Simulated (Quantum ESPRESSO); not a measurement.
## PbO$_{2}$: relaxation of cell and atoms (part 1 of 4)

PbO$_{2}$ (Fm-3m, 3 atoms in the cell), computed with Kohn-Sham DFT of a periodic cell, PBEsol with D3(BJ), spin-orbit coupling, PseudoDojo 0.4 FR PBEsol stringent, no spin polarisation (Quantum ESPRESSO 7.5).

The structure derives from a Materials Project entry.

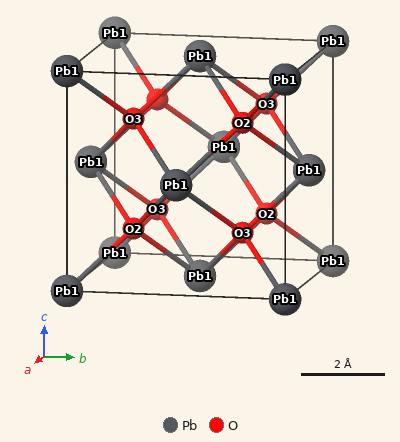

Fig. 1: The input geometry (ball-and-stick view of the cell 4 times as large as that of the calculation, set on its symmetry axes, seen slightly off an axis; atoms are numbered from 1 in the order of the input). Near neighbours in the crystal (not all of them lie inside the picture): Pb has 8 O at 2.34 Å; O has 4 Pb at 2.34 Å.

## Input
```
&CONTROL
  calculation = 'vc-relax'
  prefix = 'pwscf'
  outdir = './tmp'
  pseudo_dir = './pseudo'
  tprnfor = .true.
  tstress = .true.
  disk_io = 'low'
  nstep = 40
  forc_conv_thr = 0.0004
  etot_conv_thr = 1d-05
/
&SYSTEM
  ibrav = 0
  nat = 3
  ntyp = 2
  ecutwfc = 74
  nbnd = 50
  occupations = 'smearing'
  smearing = 'mp'
  degauss = 0.01469973
  noncolin = .true.
  lspinorb = .true.
  vdw_corr = 'grimme-d3'
  dftd3_version = 4
/
&ELECTRONS
  conv_thr = 1d-12
  electron_maxstep = 120
  mixing_beta = 0.5
/
&IONS
  ion_dynamics = 'bfgs'
/
&CELL
  cell_dynamics = 'bfgs'
  press = 0
  press_conv_thr = 0.3
/
ATOMIC_SPECIES
Pb   207.2000 Pb.upf
O     15.9990 O.upf
CELL_PARAMETERS angstrom
   0.0000000000    2.7019920000    2.7019920000
   2.7019920000    0.0000000000    2.7019920000
   2.7019920000    2.7019920000    0.0000000000
ATOMIC_POSITIONS crystal
Pb     0.0000000000    0.0000000000    0.0000000000
O      0.7500000000    0.7500000000    0.7500000000
O      0.2500000000    0.2500000000    0.2500000000
K_POINTS automatic
4 4 4 0 0 0
```

Machine: 1 thread of Arm Neoverse V2, 24 GiB of memory available, shared host.

Launch command:
```bash
OMP_NUM_THREADS=1 pw.x -in pw.in > pw.out
```

## What the program printed
```
This program is part of the open-source Quantum ESPRESSO suite
     for quantum simulation of materials; please cite
         "P. Giannozzi et al., J. Phys.:Condens. Matter 21 395502 (2009);
         "P. Giannozzi et al., J. Phys.:Condens. Matter 29 465901 (2017);
         "P. Giannozzi et al., J. Chem. Phys. 152 154105 (2020);
          URL
     in publications or presentations arising from this work. More details at

     Message from routine setup:
     using ibrav=0 with symmetry is DISCOURAGED, use correct ibrav instead

     G-vector sticks info
     --------------------
     sticks:   dense  smooth     PW     G-vecs:    dense   smooth      PW
     Sum        1069    1069    313                22995    22995    3647

     Using Slab Decomposition

     bravais-lattice index     =            0
     lattice parameter (alat)  =       7.2210  a.u.
     unit-cell volume          =     266.2434 (a.u.)^3
     number of atoms/cell      =            3
     number of atomic types    =            2
     number of electrons       =        34.00
     number of Kohn-Sham states=           50
     kinetic-energy cutoff     =      74.0000  Ry
     charge density cutoff     =     296.0000  Ry
     scf convergence threshold =      1.0E-12
     mixing beta               =       0.5000
     number of iterations used =            8  plain     mixing
     energy convergence thresh.=      1.0E-05
     force convergence thresh. =      4.0E-04
     press convergence thresh. =      3.0E-01
     Exchange-correlation= PBESOL
                           (   1   4  10   8   0   0   0)
     nstep                     =           40

     Non magnetic calculation with spin-orbit

     celldm(1)=   7.221010  celldm(2)=   0.000000  celldm(3)=   0.000000
     celldm(4)=   0.000000  celldm(5)=   0.000000  celldm(6)=   0.000000

     crystal axes: (cart. coord. in units of alat)
               a(1) = (   0.000000   0.707107   0.707107 )
               a(2) = (   0.707107   0.000000   0.707107 )
               a(3) = (   0.707107   0.707107   0.000000 )

     reciprocal axes: (cart. coord. in units 2 pi/alat)
               b(1) = ( -0.707107  0.707107  0.707107 )
               b(2) = (  0.707107 -0.707107  0.707107 )
               b(3) = (  0.707107  0.707107 -0.707107 )

     PseudoPot. # 1 for Pb read from file:
     Pb.upf
     Pseudo is Norm-conserving + core correction, Zval = 22.0
     Generated using ONCVPSP code by D. R. Hamann
     Using radial grid of 1760 points, 10 beta functions with:
                l(1) =   0
                l(2) =   0
                l(3) =   1
                l(4) =   1
                l(5) =   1
                l(6) =   1
                l(7) =   2
                l(8) =   2
                l(9) =   2
               l(10) =   2

     PseudoPot. # 2 for O  read from file:
     O.upf
     Pseudo is Norm-conserving + core correction, Zval =  6.0
     Generated using ONCVPSP code by D. R. Hamann
     Using radial grid of  936 points,  8 beta functions with:
                l(1) =   0
                l(2) =   0
                l(3) =   1
                l(4) =   1
                l(5) =   1
                l(6) =   1
                l(7) =   2
                l(8) =   2

     atomic species   valence    mass     pseudopotential
     Pb               22.00   207.20000     Pb( 1.00)
     O                 6.00    15.99900     O ( 1.00)

     48 Sym. Ops., with inversion, found

   Cartesian axes

     site n.     atom                  positions (alat units)
         1        Pb     tau(   1) = (   0.0000000   0.0000000   0.0000000  )
         2        O      tau(   2) = (   1.0606602   1.0606602   1.0606602  )
         3        O      tau(   3) = (   0.3535534   0.3535534   0.3535534  )

     --------------------------------------------
     DFT-D3 Dispersion Correction (3-body terms):
     --------------------------------------------
       Reference C6 values for interpolation:

         atom   Coordination number   C6
         O          0.000            31.01
         O          0.993            25.63
         O          1.989            20.74
         Pb         0.000          1477.63
         Pb         0.938          1266.00
         Pb         1.936          1088.91
         Pb         2.908          1048.37
         Pb         3.910           910.57

       Values used:

         atom   Coordination number  R0_AB[au]  C6      C8
         Pb         8.943            4.041    910.57 144158.12
         O          3.361            2.345     20.74    418.58
         O          3.361            2.345     20.74    418.58

         Molecular C6 ( Ry / a.u.^6 ) =      1506.93

     number of k points=     8  Methfessel-Paxton smearing, width (Ry)=  0.0147
                       cart. coord. in units 2pi/alat
        k(    1) = (   0.0000000   0.0000000   0.0000000), wk =   0.0156250
        k(    2) = (   0.1767767   0.1767767  -0.1767767), wk =   0.1250000
        k(    3) = (  -0.3535534  -0.3535534   0.3535534), wk =   0.0625000
        k(    4) = (   0.3535534   0.0000000   0.0000000), wk =   0.0937500
        k(    5) = (  -0.1767767  -0.5303301   0.5303301), wk =   0.3750000
        k(    6) = (   0.0000000  -0.3535534   0.3535534), wk =   0.1875000
        k(    7) = (  -0.7071068   0.0000000   0.0000000), wk =   0.0468750
        k(    8) = (  -0.7071068   0.3535534   0.0000000), wk =   0.0937500

     Dense  grid:    22995 G-vectors     FFT dimensions: (  40,  40,  40)

     Check: negative core charge=   -0.000003

     Initial potential from superposition of free atoms

     starting charge      33.9977, renormalised to      34.0000
     Starting wfcs are   42 randomized atomic wfcs +    8 random wfcs

     Self-consistent Calculation

     iteration #  1     ecut=    74.00 Ry     beta= 0.50
     Davidson diagonalization with overlap
     ethr =  1.00E-02,  avg # of iterations =  5.1

     total energy              =    -485.43535161 Ry
     estimated scf accuracy    <       0.65001785 Ry

     iteration #  2     ecut=    74.00 Ry     beta= 0.50
     Davidson diagonalization with overlap
     ethr =  1.91E-03,  avg # of iterations =  2.0

     total energy              =    -485.63648803 Ry
     estimated scf accuracy    <       0.20022158 Ry

     iteration #  3     ecut=    74.00 Ry     beta= 0.50
     Davidson diagonalization with overlap
     ethr =  5.89E-04,  avg # of iterations =  2.5

     total energy              =    -485.67143144 Ry
     estimated scf accuracy    <       0.00428961 Ry

     iteration #  4     ecut=    74.00 Ry     beta= 0.50
     Davidson diagonalization with overlap
     ethr =  1.26E-05,  avg # of iterations =  6.1

     total energy              =    -485.67191308 Ry
     estimated scf accuracy    <       0.00045014 Ry

     iteration #  5     ecut=    74.00 Ry     beta= 0.50
     Davidson diagonalization with overlap
     ethr =  1.32E-06,  avg # of iterations =  3.1

     total energy              =    -485.67198891 Ry
     estimated scf accuracy    <       0.00001074 Ry

     iteration #  6     ecut=    74.00 Ry     beta= 0.50
     Davidson diagonalization with overlap
     ethr =  3.16E-08,  avg # of iterations =  2.0

     total energy              =    -485.67198876 Ry
     estimated scf accuracy    <       0.00000701 Ry

     iteration #  7     ecut=    74.00 Ry     beta= 0.50
     Davidson diagonalization with overlap
     ethr =  2.06E-08,  avg # of iterations =  2.0

     total energy              =    -485.67198970 Ry
     estimated scf accuracy    <       0.00000008 Ry

     iteration #  8     ecut=    74.00 Ry     beta= 0.50
     Davidson diagonalization with overlap
     ethr =  2.35E-10,  avg # of iterations =  2.5

     total energy              =    -485.67198973 Ry
     estimated scf accuracy    <          2.8E-09 Ry

     iteration #  9     ecut=    74.00 Ry     beta= 0.50
     Davidson diagonalization with overlap
     ethr =  8.31E-12,  avg # of iterations =  2.4

     total energy              =    -485.67198973 Ry
     estimated scf accuracy    <          6.8E-10 Ry

     iteration # 10     ecut=    74.00 Ry     beta= 0.50
     Davidson diagonalization with overlap
     ethr =  1.99E-12,  avg # of iterations =  2.0

     total energy              =    -485.67198973 Ry
     estimated scf accuracy    <          2.3E-11 Ry

     iteration # 11     ecut=    74.00 Ry     beta= 0.50
     Davidson diagonalization with overlap
     ethr =  1.00E-13,  avg # of iterations =  2.0

     total energy              =    -485.67198973 Ry
     estimated scf accuracy    <          1.0E-11 Ry

     iteration # 12     ecut=    74.00 Ry     beta= 0.50
     Davidson diagonalization with overlap
     ethr =  1.00E-13,  avg # of iterations =  1.0

     End of self-consistent calculation

          k = 0.0000 0.0000 0.0000 (  2837 PWs)   bands (ev):

  -126.4023-126.4023 -84.8578 -84.8578 -62.4406 -62.4406 -62.4406 -62.4406
    -7.0107  -7.0107  -5.5160  -5.5160  -5.5160  -5.5160  -4.1455  -4.1455
    -3.1262  -3.1262  -2.9370  -2.9370  -2.9370  -2.9370   8.7153   8.7153
     9.4124   9.4124   9.4124   9.4124   9.5416   9.5416   9.9445   9.9445
    10.2781  10.2781  10.2781  10.2781  16.5848  16.5848  18.9614  18.9614
    18.9614  18.9614  22.9863  22.9863  26.8854  26.8854  26.8854  26.8854
    30.5328  30.5328

          k = 0.1768 0.1768-0.1768 (  2860 PWs)   bands (ev):

  -126.4024-126.4024 -84.8579 -84.8579 -62.4411 -62.4411 -62.4408 -62.4408
    -6.6129  -6.6129  -5.7611  -5.7611  -5.5056  -5.5056  -4.4381  -4.4381
    -3.0292  -3.0292  -2.8781  -2.8781  -2.3594  -2.3594   6.1589   6.1589
     8.6260   8.6260   8.9746   8.9746   9.0733   9.0733  10.1060  10.1060
    10.1176  10.1176  12.7385  12.7385  17.2362  17.2362  18.9740  18.9740
    20.1280  20.1280  25.9252  25.9252  26.5467  26.5467  26.5496  26.5496
    29.2333  29.2333

          k =-0.3536-0.3536 0.3536 (  2884 PWs)   bands (ev):

  -126.4025-126.4025 -84.8579 -84.8579 -62.4416 -62.4416 -62.4409 -62.4409
    -6.5529  -6.5529  -5.4969  -5.4969  -5.3120  -5.3120  -4.7161  -4.7161
    -3.0316  -3.0316  -2.8144  -2.8144  -2.1093  -2.1093   4.8922   4.8922
     7.9880   7.9880   8.4989   8.4989   8.7531   8.7531   9.9422   9.9422
    10.0768  10.0768  13.9949  13.9949  18.0924  18.0924  19.9023  19.9023
    21.5876  21.5876  25.6629  25.6629  26.3516  26.3516  26.3627  26.3627
    28.8547  28.8547

          k = 0.3536 0.0000 0.0000 (  2858 PWs)   bands (ev):

  -126.4024-126.4024 -84.8579 -84.8579 -62.4412 -62.4412 -62.4409 -62.4409
    -6.3877  -6.3877  -6.0203  -6.0203  -5.4689  -5.4689  -4.4361  -4.4361
    -2.9234  -2.9234  -2.9119  -2.9119  -2.1642  -2.1642   5.4003   5.4003
     7.7574   7.7574   8.0644   8.0644  10.2337  10.2337  10.7967  10.7967
    10.8849  10.8849  12.4267  12.4267  16.4413  16.4413  19.5684  19.5684
    20.9313  20.9313  23.9040  23.9040  27.0423  27.0423  28.6253  28.6253
    30.0954  30.0955

          k =-0.1768-0.5303 0.5303 (  2864 PWs)   bands (ev):

  -126.4024-126.4024 -84.8580 -84.8580 -62.4416 -62.4416 -62.4411 -62.4411
    -6.3618  -6.3618  -5.9481  -5.9481  -5.1867  -5.1867  -4.5145  -4.5145
    -2.9026  -2.9026  -2.7126  -2.7126  -2.0447  -2.0447   3.9332   3.9332
     7.2839   7.2839   7.6545   7.6545   9.9237   9.9237  10.7706  10.7706
    10.8256  10.8256  13.5707  13.5707  17.9001  17.9001  20.2020  20.2020
    21.6969  21.6969  22.5476  22.5476  27.1835  27.1835  28.6977  28.6977
    29.1297  29.1297

          k = 0.0000-0.3536 0.3536 (  2854 PWs)   bands (ev):

  -126.4023-126.4023 -84.8579 -84.8579 -62.4415 -62.4415 -62.4410 -62.4410
    -6.3191  -6.3191  -6.0395  -6.0395  -5.2350  -5.2350  -4.5137  -4.5137
    -2.9270  -2.9270  -2.7252  -2.7252  -2.1823  -2.1823   4.4587   4.4587
     7.8462   7.8462   8.4469   8.4469   8.7937   8.7937  10.2160  10.2160
    11.0093  11.0093  13.5419  13.5419  18.0797  18.0797  19.7455  19.7455
    21.1067  21.1067  23.5963  23.5963  26.2196  26.2196  29.0049  29.0049
    29.7126  29.7127

          k =-0.7071 0.0000 0.0000 (  2874 PWs)   bands (ev):

  -126.4024-126.4024 -84.8580 -84.8580 -62.4417 -62.4417 -62.4412 -62.4412
    -6.4565  -6.4565  -5.5898  -5.5898  -5.4286  -5.4286  -4.4632  -4.4632
    -2.9132  -2.9132  -2.7892  -2.7892  -1.6280  -1.6280   3.2804   3.2804
     6.6928   6.6928   7.0441   7.0441  11.1610  11.1610  11.2495  11.2495
    11.3104  11.3104  13.0793  13.0793  17.1579  17.1579  20.6778  20.6778
    21.4197  21.4197  22.7771  22.7771  27.2755  27.2755  28.1081  28.1081
    28.8881  28.8881

          k =-0.7071 0.3536 0.0000 (  2872 PWs)   bands (ev):

  -126.4024-126.4024 -84.8580 -84.8580 -62.4416 -62.4416 -62.4413 -62.4413
    -6.3178  -6.3178  -6.0654  -6.0654  -5.0263  -5.0263  -4.4686  -4.4686
    -2.8641  -2.8641  -2.4359  -2.4359  -2.2174  -2.2174   3.3371   3.3371
     6.5564   6.5564   8.7073   8.7073   8.9178   8.9178  11.0145  11.0145
    11.4321  11.4321  13.6517  13.6517  18.7391  18.7391  20.3756  20.3756
    20.4199  20.4199  22.5339  22.5339  27.3822  27.3822  28.4612  28.4612
    28.4799  28.4799

     the Fermi energy is    11.5065 ev

!    total energy              =    -485.67198973 Ry
     estimated scf accuracy    <          8.6E-15 Ry
     smearing contrib. (-TS)   =      -0.00001242 Ry
     internal energy E=F+TS    =    -485.67197731 Ry

     The total energy is F=E-TS. E is the sum of the following terms:
     one-electron contribution =    -224.68418169 Ry
     hartree contribution      =     121.86047836 Ry
     xc contribution           =     -84.03416860 Ry
     ewald contribution        =    -298.77119190 Ry
     DFT-D3 Dispersion         =      -0.04291350 Ry

     convergence has been achieved in  12 iterations

     Forces acting on atoms (cartesian axes, Ry/au):

     atom    1 type  1   force =    -0.00000000   -0.00000000    0.00000000
     atom    2 type  2   force =     0.00000000   -0.00000000    0.00000000
     atom    3 type  2   force =    -0.00000000    0.00000000   -0.00000000

     Total force =     0.000000     Total SCF correction =     0.000000

     Computing stress (Cartesian axis) and pressure

          total   stress  (Ry/bohr**3)                   (kbar)     P=     -110.92
  -0.00075402   0.00000000  -0.00000000         -110.92        0.00       -0.00
  -0.00000000  -0.00075402   0.00000000           -0.00     -110.92        0.00
   0.00000000  -0.00000000  -0.00075402            0.00       -0.00     -110.92

     BFGS Geometry Optimization
     Energy error            =      1.2E-02 Ry
     Gradient error          =      7.0E-32 Ry/Bohr
     Cell gradient error     =      1.1E+02 kbar

     number of scf cycles    =   1
     number of bfgs steps    =   0

     enthalpy           new  =    -485.6719897304 Ry

     new trust radius        =       0.0615168711 bohr
     new conv_thr            =            1.0E-12 Ry

     new unit-cell volume =    251.46886 a.u.^3 (    37.26384 Ang^3 )
     density =     10.65906 g/cm^3

CELL_PARAMETERS (angstrom)
  -0.000000000   2.651057867   2.651057867
   2.651057867  -0.000000000   2.651057867
   2.651057867   2.651057867  -0.000000000

ATOMIC_POSITIONS (crystal)
Pb              -0.0000000000        0.0000000000       -0.0000000000
O                0.7500000000        0.7500000000        0.7500000000
O                0.2500000000        0.2500000000        0.2500000000

     NEW-OLD atomic charge density approx. for the potential
     New effective cutoffs (rho, wfc):  306.73   76.78

     Check: negative core charge=   -0.000001

     Self-consistent Calculation

     iteration #  1     ecut=    74.00 Ry     beta= 0.50
     Davidson diagonalization with overlap
     ethr =  1.00E-06,  avg # of iterations =  5.5

     total energy              =    -485.67885360 Ry
     estimated scf accuracy    <       0.00050326 Ry

     iteration #  2     ecut=    74.00 Ry     beta= 0.50
     Davidson diagonalization with overlap
     ethr =  1.48E-06,  avg # of iterations =  2.0

     total energy              =    -485.67896290 Ry
     estimated scf accuracy    <       0.00007629 Ry

     iteration #  3     ecut=    74.00 Ry     beta= 0.50
     Davidson diagonalization with overlap
     ethr =  2.24E-07,  avg # of iterations =  2.0

     total energy              =    -485.67898022 Ry
     estimated scf accuracy    <       0.00000580 Ry

     iteration #  4     ecut=    74.00 Ry     beta= 0.50
     Davidson diagonalization with overlap
     ethr =  1.71E-08,  avg # of iterations =  1.5

     total energy              =    -485.67898084 Ry
     estimated scf accuracy    <       0.00000058 Ry

     iteration #  5     ecut=    74.00 Ry     beta= 0.50
     Davidson diagonalization with overlap
     ethr =  1.70E-09,  avg # of iterations =  2.0

     total energy              =    -485.67898090 Ry
     estimated scf accuracy    <       0.00000002 Ry

     iteration #  6     ecut=    74.00 Ry     beta= 0.50
     Davidson diagonalization with overlap
     ethr =  4.50E-11,  avg # of iterations =  2.0

     total energy              =    -485.67898091 Ry
     estimated scf accuracy    <          3.9E-09 Ry

     iteration #  7     ecut=    74.00 Ry     beta= 0.50
     Davidson diagonalization with overlap
     ethr =  1.14E-11,  avg # of iterations =  2.0

     total energy              =    -485.67898091 Ry
     estimated scf accuracy    <          1.8E-11 Ry

     iteration #  8     ecut=    74.00 Ry     beta= 0.50
     Davidson diagonalization with overlap
     ethr =  1.00E-13,  avg # of iterations =  3.4

     total energy              =    -485.67898091 Ry
     estimated scf accuracy    <          1.7E-12 Ry

     iteration #  9     ecut=    74.00 Ry     beta= 0.50
     Davidson diagonalization with overlap
     ethr =  1.00E-13,  avg # of iterations =  1.0

     End of self-consistent calculation

          k = 0.0000 0.0000 0.0000 (  2837 PWs)   bands (ev):

  -125.2811-125.2811 -83.7399 -83.7399 -61.3296 -61.3296 -61.3296 -61.3296
    -6.3881  -6.3881  -4.4717  -4.4717  -4.4717  -4.4717  -3.1501  -3.1501
    -2.1335  -2.1335  -1.8917  -1.8917  -1.8917  -1.8917  10.2550  10.2550
    10.4088  10.4088  10.4088  10.4088  10.5648  10.5648  10.9109  10.9109
    11.2585  11.2585  11.2585  11.2585  17.8223  17.8223  20.2273  20.2273
    20.2273  20.2273  24.3613  24.3613  28.2980  28.2980  28.2980  28.2980
    32.1750  32.1750

          k = 0.1802 0.1802-0.1802 (  2860 PWs)   bands (ev):
```

Time and hardware: the PBEsol+D3(BJ) cell relaxation with spin-orbit coupling behind this (3 atoms in its input) took 3.3 min on one thread of Arm Neoverse V2. The machine was shared with other jobs, which can slow a run.
